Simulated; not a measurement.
**The (100) face of fcc Cu (8-atom slab): surface electronic structure**

Aim: the bands that angle-resolved photoemission would see on the (100) face of fcc Cu (8-atom slab), and the vacuum level.

What experiments report for this system:
- Work function, clean Cu(100) surface: 4.65 eV (UPS (He I) secondary electron cut-off, normal emission; single crystal cleaned by Ar+ bombardment and annealing in UHV). “Self-assembly of the chiral donor-acceptor molecule DCzDCN on Cu(100)”, 2023, arxiv:2310.19534.
- Work function, bare Cu(100) surface: 4.73 eV (clean single crystal surface, literature value; cited literature value, quoted in passing; measurement method and temperature not given). Quoted in “Contrasting Mechanisms for Photodissociation of Methyl Halides Adsorbed on Thin Films of C6H6 and C6F6”, 2021, arxiv:2101.10381.

Method: DFT, PBEsol, plane-wave PAW, scalar-relativistic; PAW set soft_1.

### Step 1. Set-up

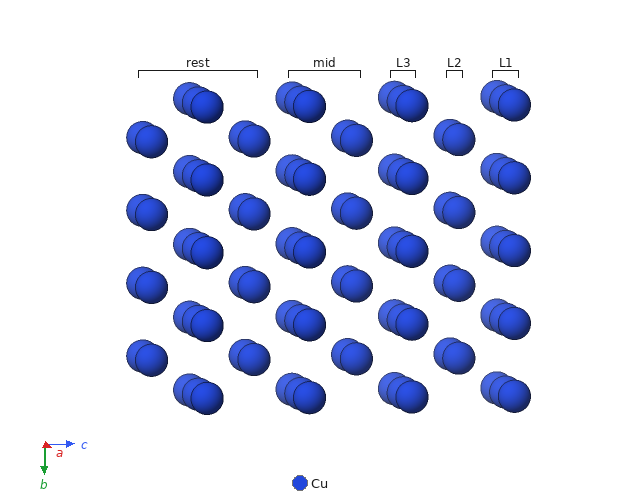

Start, viewed from the side, with the c axis across the page; copper blue. 2×4×1 cells are drawn. Some periodic images of atoms are drawn too.

The cell holds 8 atoms: 8 Cu. Its edges and angles: a = 2.556 Å, b = 2.556 Å, c = 26.652 Å, α = 90.0°, β = 90.0°, γ = 90.0°. It derives from Cu. How the cell was made: stoichiometric; both faces alike; layers: 8. Regions: L1, 1 atom (1 Cu); L2, 1 atom (1 Cu); L3, 1 atom (1 Cu); mid, 2 atoms (2 Cu); rest, 3 atoms (3 Cu). Vacuum lies along c.

### Step 2. Relaxation

The cut or typed positions aren't at rest, and spectra shift with geometry, so the relaxation comes first. 2 atoms are held to stand for the bulk.

input.yaml reads:

```yaml
crystal:
  lattice:
    - [2.556191014, 0.0, 0.0]
    - [0.0, 2.556191014, 0.0]
    - [0.0, 0.0, 26.6525]
  atoms:
    - { symbol: Cu, position: [0.0, 0.0, 0.737360473] }
    - { symbol: Cu, position: [0.5, 0.5, 0.669543195] }
    - { symbol: Cu, position: [0.0, 0.0, 0.601725917] }
    - { symbol: Cu, position: [0.5, 0.5, 0.533908639] }
    - { symbol: Cu, position: [0.0, 0.0, 0.466091361] }
    - { symbol: Cu, position: [0.5, 0.5, 0.398274083] }
    - { symbol: Cu, position: [0.0, 0.0, 0.330456805] }
    - { symbol: Cu, position: [0.5, 0.5, 0.262639527] }
kpoints:
  mp_grid: { grid: [12, 12, 1] }
scf:
  occupations: { method: fermi_dirac, width: 0.05 }
  n_extra_bands: 8
hamiltonian:
  xc: pbesol
  pseudopotentials: { kind: paw, paw: { folder: soft_1 }, xc_functional: pbe }
output:
  forces: true
  write_potential: true
  volumetric_format: []
relax:
  f_tol: 0.03
  max_steps: 45
  constraints: [{ sites: [3, 4] }]
```

Run with:

```bash
$ dft run input.yaml --threads 4 --pin off --max-ram 11264MiB --backend cpu --events-out ev --progress --plain --runs-dir out
```

Numbers of over 12 decimals in the logs are rounded to 6 here.

The program printed:

```text
scf.n_extra_bands = 8 over 76 filled bands (N_el = 152.0): the run solves 84 bands
Engine: dft, x86_64-unknown-linux-gnu
Pseudopotentials: kind: paw
Pseudopotential: Cu, paw, valence charge 19, recommended cutoff 420 eV (normal), soft_1/Cu.paw
Functional definition: PBEsol
  exchange = pbesol_x
  correlation = pbesol_c
Crystal: 8 atoms, lattice volume = 174.150 Å³
Basis set: ecut = 420 eV, 3413 PW (Γ), exchange–correlation on 36×36×360 points (8 copies of the dense FFT grid, shifted against one another)
Bands: 84, of which v1, the nominal top of the filled ones, is band 76 counted from 1 (75 counted from 0)
Symmetry: 16 space group operations
Space group: P4/nmm (ITA 129), of the structure as read, at distance tolerance 5.6e-5 Å
k-points: 28 of 144
Non-local potential: Cu, projectors of the file, l = 0: 3, l = 1: 2, l = 2: 3, l = 3: 1
PAW form: soft (Blöchl's): semilocal exchange-correlation on the pseudo side does not see the compensation charge
PAW frozen core: Cu, regenerated for the run's functional, and the local potential with it (the file was generated under x = pbe(κ = 0.804, μ = 0.219515), c = pbe(β = 0.066725))
PAW one-centre angular grid: Cu, 590 points (default); XC on 64 Gauss nodes
Initial density: superposition of atomic densities (neutral atoms: chi_scale 0, normalization atom)
Initial wavefunctions: pseudopotential atomic-orbital guess
Functional: x = pbesol(κ = 0.804, μ = 0.123457), c = pbesol(β = 0.046)
SCF iter   1: F=—  HF=-52716.721266 eV  |F-HF|=—  |Δ(HF+E_count)|=         —  Δρ=2.09e-1  dr2=4.54e1  ethr=3.10e-3  ⟨swp⟩=6.3  Hψ=8984  notcnv=0
preconditioner: auto → LDOS  [metal: Δε(μ)=0.019 eV  Ē_g=5.682 eV  σ=0.050 eV  W_gap=0.09  n_scr=58 (ndim 8)  ℏωp=26.4 eV  f_vac=0.430  D(μ)=4.75/eV (n_scr^D=18)  β→1.0]
SCF iter   2: F=—  HF=-52766.199938 eV  |F-HF|=—  |Δ(HF+E_count)|=    4.95e1  Δρ=4.15e-1  dr2=1.87e2  ethr=3.10e-3  ⟨swp⟩=4.0  Hψ=8277  notcnv=0  defer=31  recentre
SCF iter   3: F=—  HF=-52709.008939 eV  |F-HF|=—  |Δ(HF+E_count)|=    5.72e1  Δρ=4.43e-2  dr2=2.85e0  ethr=3.10e-3  ⟨swp⟩=4.0  Hψ=6816  notcnv=0  defer=51
SCF iter   4: F=—  HF=-52708.674063 eV  |F-HF|=—  |Δ(HF+E_count)|=   3.35e-1  Δρ=1.57e-2  dr2=4.25e-1  ethr=1.87e-3  ⟨swp⟩=2.1  Hψ=4106  notcnv=0  defer=45
SCF iter   5: F=—  HF=-52708.624047 eV  |F-HF|=—  |Δ(HF+E_count)|=   5.00e-2  Δρ=9.94e-3  dr2=2.38e-1  ethr=2.80e-4  ⟨swp⟩=2.0  Hψ=4142  notcnv=0  defer=46
SCF iter   6: F=—  HF=-52708.614718 eV  |F-HF|=—  |Δ(HF+E_count)|=   9.33e-3  Δρ=4.99e-3  dr2=6.86e-2  ethr=1.57e-4  ⟨swp⟩=1.9  Hψ=2554  notcnv=0  defer=48
SCF iter   7: F=—  HF=-52708.612114 eV  |F-HF|=—  |Δ(HF+E_count)|=   2.60e-3  Δρ=1.43e-3  dr2=8.31e-3  ethr=4.51e-5  ⟨swp⟩=2.1  Hψ=3084  notcnv=0  defer=48
SCF iter   8: F=—  HF=-52708.612046 eV  |F-HF|=—  |Δ(HF+E_count)|=   6.86e-5  Δρ=4.86e-4  dr2=9.98e-4  ethr=5.47e-6  ⟨swp⟩=1.9  Hψ=3155  notcnv=0  defer=48
SCF iter   9: F=—  HF=-52708.612244 eV  |F-HF|=—  |Δ(HF+E_count)|=   1.98e-4  Δρ=3.16e-4  dr2=1.75e-4  ethr=6.57e-7  ⟨swp⟩=2.1  Hψ=2931  notcnv=0  defer=48
SCF iter  10: F=—  HF=-52708.612227 eV  |F-HF|=—  |Δ(HF+E_count)|=   1.66e-5  Δρ=1.18e-4  dr2=1.91e-5  ethr=1.48e-8  ⟨swp⟩=10.6  Hψ=21774  notcnv=0
SCF iter  11: F=-52708.612233 eV  HF=-52708.612234 eV  |F-HF|=1.18e-6  |Δ(HF+E_count)|=   7.11e-6  Δρ=3.91e-5  dr2=4.09e-6  ethr=1.25e-8  ⟨swp⟩=11.0  Hψ=21581  notcnv=0
SCF 1 converged in 11 iterations: F = -52708.612233 eV  dr2 = 4.09e-6
  greatest PAW one-centre occupation: 1.000 electrons in one spin orbital (limit 2), on the Cu atom at site 7 (counted from 0), in its partial waves of l = 0
relax step   1: F+E_penalty+E_count = -52708.61223323 eV  Δ(F+E_penalty+E_count) = +0.000e0 eV  max|allowed force component| = 4.529e-1 eV/Å  Δτ_max = 0.0000 Å  (11 SCF iters, dr2 threshold 2.25e-5 eV, accepted)
Initial density: handed on by an earlier stage of this run
Initial wavefunctions: those handed on with the density
iter 1 solved again at ethr=8.94e-5 eV; its pass at ethr=3.10e-3 eV (dr2=1.36e-1 eV) is discarded
SCF iter   1: F=—  HF=-52708.700017 eV  |F-HF|=—  |Δ(HF+E_count)|=         —  Δρ=1.15e-2  dr2=1.33e-1  ethr=8.94e-5  ⟨swp⟩=2.1  Hψ=9118  notcnv=0  defer=45
preconditioner: auto → LDOS  [metal: Δε(μ)=0.016 eV  Ē_g=6.440 eV  σ=0.050 eV  W_gap=0.08  n_scr=58 (ndim 8)  ℏωp=26.4 eV  f_vac=0.434  D(μ)=4.77/eV (n_scr^D=18)  β→1.0]
SCF iter   2: F=—  HF=-52708.714701 eV  |F-HF|=—  |Δ(HF+E_count)|=   1.47e-2  Δρ=1.49e-2  dr2=2.89e-1  ethr=8.74e-5  ⟨swp⟩=2.5  Hψ=4513  notcnv=0  defer=45  recentre
SCF iter   3: F=—  HF=-52708.674381 eV  |F-HF|=—  |Δ(HF+E_count)|=   4.03e-2  Δρ=7.34e-3  dr2=8.55e-2  ethr=8.74e-5  ⟨swp⟩=2.4  Hψ=4904  notcnv=0  defer=45
SCF iter   4: F=—  HF=-52708.664300 eV  |F-HF|=—  |Δ(HF+E_count)|=   1.01e-2  Δρ=1.16e-3  dr2=1.75e-2  ethr=5.62e-5  ⟨swp⟩=2.0  Hψ=3537  notcnv=0  defer=45
SCF iter   5: F=—  HF=-52708.665080 eV  |F-HF|=—  |Δ(HF+E_count)|=   7.79e-4  Δρ=2.15e-3  dr2=4.89e-3  ethr=1.15e-5  ⟨swp⟩=2.0  Hψ=3498  notcnv=0  defer=45
SCF iter   6: F=—  HF=-52708.664035 eV  |F-HF|=—  |Δ(HF+E_count)|=   1.04e-3  Δρ=4.95e-4  dr2=4.77e-4  ethr=3.22e-6  ⟨swp⟩=2.1  Hψ=3545  notcnv=0  defer=45
SCF iter   7: F=—  HF=-52708.664058 eV  |F-HF|=—  |Δ(HF+E_count)|=   2.32e-5  Δρ=1.26e-4  dr2=1.29e-5  ethr=3.14e-7  ⟨swp⟩=2.1  Hψ=3568  notcnv=0  defer=45
SCF iter   8: F=-52708.664061 eV  HF=-52708.664065 eV  |F-HF|=4.00e-6  |Δ(HF+E_count)|=   6.34e-6  Δρ=6.57e-5  dr2=4.22e-6  ethr=8.43e-9  ⟨swp⟩=11.4  Hψ=22233  notcnv=0
SCF 2 converged in 8 iterations: F = -52708.664061 eV  dr2 = 4.22e-6
relax step   2: F+E_penalty+E_count = -52708.66406062 eV  Δ(F+E_penalty+E_count) = -5.183e-2 eV  max|allowed force component| = 3.006e-1 eV/Å  Δτ_max = 0.0902 Å  (8 SCF iters, dr2 threshold 1.28e-5 eV, accepted)
SCF iter   1: F=—  HF=-52708.828797 eV  |F-HF|=—  |Δ(HF+E_count)|=         —  Δρ=2.25e-2  dr2=5.80e-1  ethr=2.73e-3  ⟨swp⟩=5.5  Hψ=6121  notcnv=0  defer=13
preconditioner: auto → LDOS  [metal: Δε(μ)=0.032 eV  Ē_g=6.559 eV  σ=0.050 eV  W_gap=0.16  n_scr=58 (ndim 8)  ℏωp=26.4 eV  f_vac=0.446  D(μ)=4.47/eV (n_scr^D=18)  β→1.0]
SCF iter   2: F=—  HF=-52708.877902 eV  |F-HF|=—  |Δ(HF+E_count)|=   4.91e-2  Δρ=2.71e-2  dr2=1.04e0  ethr=3.82e-4  ⟨swp⟩=3.0  Hψ=5380  notcnv=0  defer=43
SCF iter   3: F=—  HF=-52708.707787 eV  |F-HF|=—  |Δ(HF+E_count)|=   1.70e-1  Δρ=5.23e-3  dr2=1.73e-1  ethr=3.82e-4  ⟨swp⟩=2.1  Hψ=4294  notcnv=0  defer=43
SCF iter   4: F=—  HF=-52708.700662 eV  |F-HF|=—  |Δ(HF+E_count)|=   7.13e-3  Δρ=2.88e-3  dr2=3.93e-2  ethr=1.14e-4  ⟨swp⟩=2.1  Hψ=3875  notcnv=0  defer=44
SCF iter   5: F=—  HF=-52708.701990 eV  |F-HF|=—  |Δ(HF+E_count)|=   1.33e-3  Δρ=4.06e-3  dr2=2.43e-2  ethr=2.59e-5  ⟨swp⟩=2.2  Hψ=3732  notcnv=0  defer=44
SCF iter   6: F=—  HF=-52708.698654 eV  |F-HF|=—  |Δ(HF+E_count)|=   3.34e-3  Δρ=7.44e-4  dr2=1.87e-3  ethr=1.60e-5  ⟨swp⟩=2.0  Hψ=3484  notcnv=0  defer=44
SCF iter   7: F=—  HF=-52708.698587 eV  |F-HF|=—  |Δ(HF+E_count)|=   6.69e-5  Δρ=3.94e-4  dr2=1.99e-4  ethr=1.23e-6  ⟨swp⟩=2.0  Hψ=3518  notcnv=0  defer=44
SCF iter   8: F=—  HF=-52708.698590 eV  |F-HF|=—  |Δ(HF+E_count)|=   3.00e-6  Δρ=1.10e-4  dr2=1.95e-5  ethr=1.31e-7  ⟨swp⟩=2.0  Hψ=3980  notcnv=0  defer=44
SCF iter   9: F=—  HF=-52708.698596 eV  |F-HF|=—  |Δ(HF+E_count)|=   5.43e-6  Δρ=6.91e-5  dr2=9.32e-6  ethr=3.72e-9  ⟨swp⟩=11.8  Hψ=22855  notcnv=0
SCF iter  10: F=-52708.698594 eV  HF=-52708.698595 eV  |F-HF|=5.76e-7  |Δ(HF+E_count)|=   7.39e-7  Δρ=3.99e-5  dr2=2.95e-6  ethr=3.72e-9  ⟨swp⟩=10.9  Hψ=21330  notcnv=0
SCF 3 converged in 10 iterations: F = -52708.698594 eV  dr2 = 2.95e-6
relax step   3: F+E_penalty+E_count = -52708.69859420 eV  Δ(F+E_penalty+E_count) = -3.453e-2 eV  max|allowed force component| = 4.027e-2 eV/Å  Δτ_max = 0.1599 Å  (10 SCF iters, dr2 threshold 5.65e-6 eV, accepted)
SCF iter   1: F=—  HF=-52708.699357 eV  |F-HF|=—  |Δ(HF+E_count)|=         —  Δρ=1.06e-3  dr2=9.88e-4  ethr=1.39e-5  ⟨swp⟩=3.2  Hψ=4631  notcnv=0  defer=45
preconditioner: auto → LDOS  [metal: Δε(μ)=0.056 eV  Ē_g=6.571 eV  σ=0.050 eV  W_gap=0.27  n_scr=58 (ndim 8)  ℏωp=26.4 eV  f_vac=0.446  D(μ)=4.19/eV (n_scr^D=16)  β→1.0]
SCF iter   2: F=—  HF=-52708.699342 eV  |F-HF|=—  |Δ(HF+E_count)|=   1.50e-5  Δρ=1.25e-3  dr2=1.88e-3  ethr=6.50e-7  ⟨swp⟩=3.0  Hψ=5103  notcnv=0  defer=43
SCF iter   3: F=—  HF=-52708.699217 eV  |F-HF|=—  |Δ(HF+E_count)|=   1.25e-4  Δρ=1.04e-3  dr2=1.22e-3  ethr=6.50e-7  ⟨swp⟩=2.3  Hψ=4355  notcnv=0  defer=43
SCF iter   4: F=—  HF=-52708.699025 eV  |F-HF|=—  |Δ(HF+E_count)|=   1.92e-4  Δρ=3.94e-4  dr2=1.88e-4  ethr=6.50e-7  ⟨swp⟩=2.0  Hψ=3164  notcnv=0  defer=43
SCF iter   5: F=—  HF=-52708.699006 eV  |F-HF|=—  |Δ(HF+E_count)|=   1.92e-5  Δρ=1.86e-4  dr2=4.01e-5  ethr=1.23e-7  ⟨swp⟩=2.0  Hψ=3298  notcnv=0  defer=43
SCF iter   6: F=—  HF=-52708.698977 eV  |F-HF|=—  |Δ(HF+E_count)|=   2.90e-5  Δρ=3.67e-5  dr2=3.13e-6  ethr=2.64e-8  ⟨swp⟩=2.0  Hψ=3466  notcnv=0  defer=43
SCF iter   7: F=—  HF=-52708.698978 eV  |F-HF|=—  |Δ(HF+E_count)|=   5.59e-7  Δρ=9.83e-6  dr2=1.23e-7  ethr=2.06e-9  ⟨swp⟩=2.0  Hψ=3588  notcnv=0  defer=43
SCF iter   8: F=-52708.698978 eV  HF=-52708.698978 eV  |F-HF|=3.38e-8  |Δ(HF+E_count)|=   1.26e-7  Δρ=4.42e-6  dr2=3.26e-8  ethr=6.58e-11  ⟨swp⟩=9.5  Hψ=16678  notcnv=0
SCF 4 converged in 8 iterations: F = -52708.698978 eV  dr2 = 3.26e-8
relax step   4: F+E_penalty+E_count = -52708.69897775 eV  Δ(F+E_penalty+E_count) = -3.836e-4 eV  max|allowed force component| = 9.474e-4 eV/Å  Δτ_max = 0.0107 Å  (8 SCF iters, accepted)
NSCF: frozen V_eff on 28 k-points
the band table was solved once a step of the walk had ended and its energy, with any forces and stress, was formed, with the checks that follow a solve (10351 applications of the Hamiltonian). They found nothing against the state; the energy, forces and stress were not computed again (output.eigenvalues in the input reference)
WARN: The output density's exchange-correlation potential varies sharply where the density is thin. Do not read a vacuum level from v_tot or v_xc, or from such a field of the output density. On a cell that repeats whose density bears no net charge and no dipole along the vacuum's axis use v_es (v_loc + v_h of the components); under efield.dipole_correction with no amplitude use v_es + v_field, which holds any externa [...]
SCF converged after 8 iterations
Free energy (F): -52708.698978 eV
Harris-Foulkes:  -52708.698978 eV  (|F-HF|=3.38e-8)
Internal energy: -52708.665736 eV  (E = F + TS)
E sigma→0 (E₀):  -52708.682357 eV
Entropy (-TS):   -0.033241 eV (-4.155 meV/atom)
Fermi energy:    6.669066 eV
--- Per-component energies (eV) ---
  E_band       = -4389.023707
  E_kinetic    = 2098.687323
  E_local      = -360628.062092  (includes V_loc(G=0)·N_el)
  E_nonlocal   = 7134.310064
  E_hartree    = 176819.897521
  E_xc         = -548.334994
  E_vxc        = -710.631720  (∫ρ·V_xc dr)
  E_paw        = -14232.066284  (= ΣΔE_a)
  E_vpaw       = -5923.195808  (= ΣTr[D̂ρ^β])
  E_aug_tail   = 0.007732  (compensation charges beyond the density's cutoff)
  E_ewald      = 136645.245372
  E_core_change = 1.649621  (= ΣΔE_core)
  E_smearing   = -0.033241  (= −TS)
  E_closure    = 0.000000  (closes the sum)
  Σ components = -52708.698978   (vs F -52708.698978, Δ=0.00e0)
--- Forces (eV/Å), atoms counted from 1 ---
  atom   1  Cu     0.00000000     0.00000000     0.00005194
  atom   2  Cu     0.00000000    -0.00000000     0.00094738
  atom   3  Cu    -0.00000000     0.00000000    -0.00021846
  atom   4  Cu     0.00000000     0.00000000    -0.24478636
  atom   5  Cu     0.00000000     0.00000000     0.24478636
  atom   6  Cu    -0.00000000     0.00000000     0.00021846
  atom   7  Cu     0.00000000     0.00000000    -0.00094738
  atom   8  Cu     0.00000000     0.00000000    -0.00005194
  max |Σ_I F_I| component: 4.05e-17 eV/Å
--- Band table (eV; the first three rows and the last of 28) ---
  k-point 0: bands = [... 72 lower, 5.1633, 5.1633, 5.2089, 5.2101, 5.2419, 5.2419, 6.0625, 7.4820, ... 4 higher]
  k-point 1: bands = [... 72 lower, 5.0390, 5.1507, 5.1557, 5.2189, 5.2552, 5.3025, 6.4282, 7.8013, ... 4 higher]
  k-point 2: bands = [... 72 lower, 5.0254, 5.0961, 5.1450, 5.2333, 5.2401, 5.8711, 7.1468, 8.5645, ... 4 higher]
  k-point 27: bands = [... 72 lower, 8.2737, 8.2737, 9.1863, 9.1863, 10.5256, 10.5256, 12.0055, 12.0055, ... 4 higher]
--- Relaxed structure (4 steps of the walk, 4 accepted, 0 SCFs on fresh bases) ---
  F+E_penalty+E_count = -52708.69897775 eV   max|allowed force component| = 9.474e-4 eV/Å
  atoms:
    - { symbol: Cu, position: [0, 0, 0.728377] }
    - { symbol: Cu, position: [0.5, 0.5, 0.665001] }
    - { symbol: Cu, position: [0, 0, 0.599203] }
    - { symbol: Cu, position: [0.5, 0.5, 0.533909] }
    - { symbol: Cu, position: [0.0, 0.0, 0.466091] }
    - { symbol: Cu, position: [0.5, 0.5, 0.400797] }
    - { symbol: Cu, position: [0, 0, 0.334999] }
    - { symbol: Cu, position: [0.5, 0.5, 0.271623] }
```

The job ended after 27 s (4 threads of AMD EPYC 7B13 (Zen 3), shared host; peak memory 0.85 GiB).

Relaxation path:

| step | energy less that of the first step (eV) | largest force component (eV/Å) |
| --- | --- | --- |
| 1 | 0.0000 | 0.4529 |
| 2 | -0.0518 | 0.3006 |
| 3 | -0.0864 | 0.0403 |
| 4 | -0.0867 | 0.0009 |

Forces are held to the 16 operations that the run works with; a distortion that breaks them can't arise in this run.

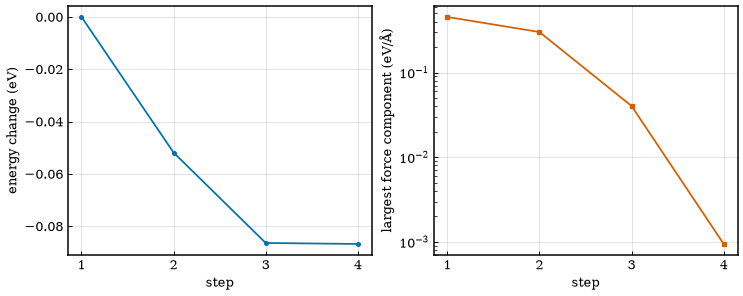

Energy and largest force along the relaxation.

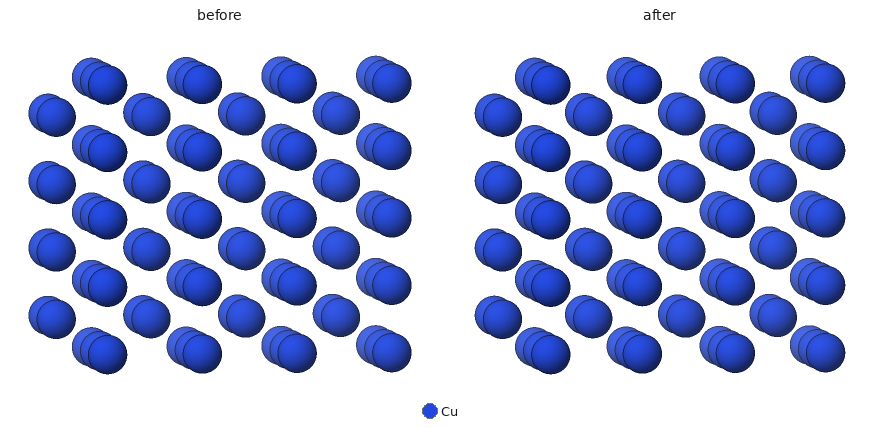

The structure before and after the relaxation, drawn at the same scale.

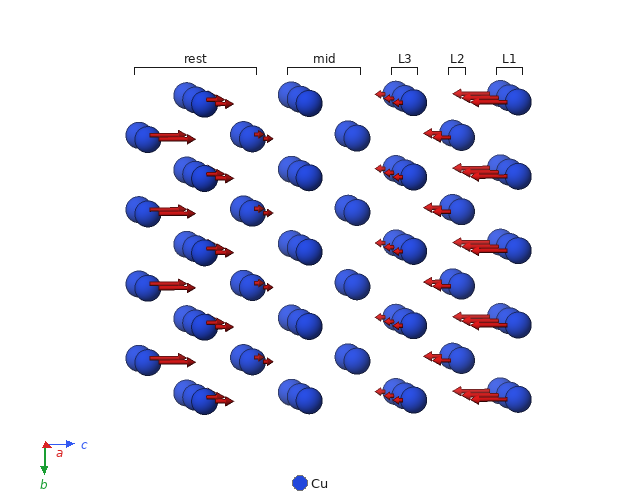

Displacements in the relaxation, exaggerated; the longest in the cell stands for 0.24 Å. 2×4×1 cells are drawn. Some periodic images of atoms are drawn too.

The atoms that moved most (Å):

| atom | dx | dy | dz | length |
| --- | --- | --- | --- | --- |
| Cu1 | 0.000 | 0.000 | -0.239 | 0.239 |
| Cu8 | 0.000 | 0.000 | 0.239 | 0.239 |
| Cu2 | 0.000 | 0.000 | -0.121 | 0.121 |
| Cu7 | 0.000 | 0.000 | 0.121 | 0.121 |
| Cu3 | 0.000 | 0.000 | -0.067 | 0.067 |
| Cu6 | 0.000 | 0.000 | 0.067 | 0.067 |

This step gave:

```
free energy               : -52708.6990 eV
energy at zero smearing   : -52708.6824 eV
smearing term TS          : 0.03324 eV
Fermi energy              : 6.669 eV
symmetry operations       : 16
work function, upper face : 4.655 eV
work function, lower face : 4.655 eV
```

The relaxation ends 11 meV an atom lower, with a largest force component of 9.5e-4 eV/Å on the free atoms.

[end of part 1 of 3]

[Logs are printed without paths, hosts, clocks, repeated set-up lines and the standing remarks that a program may print on its own settings, such as how far it seeks lower states.]

[Hosts, paths, dates, database ids (printed as entryN), source tags and the programs' standing remarks are cut or masked in the printed files.]

[Maps of the electrostatic potential energy from the program leave out the sawtooth potential of an applied field or a dipole correction, so their vacuum need not be flat; work functions include it.]
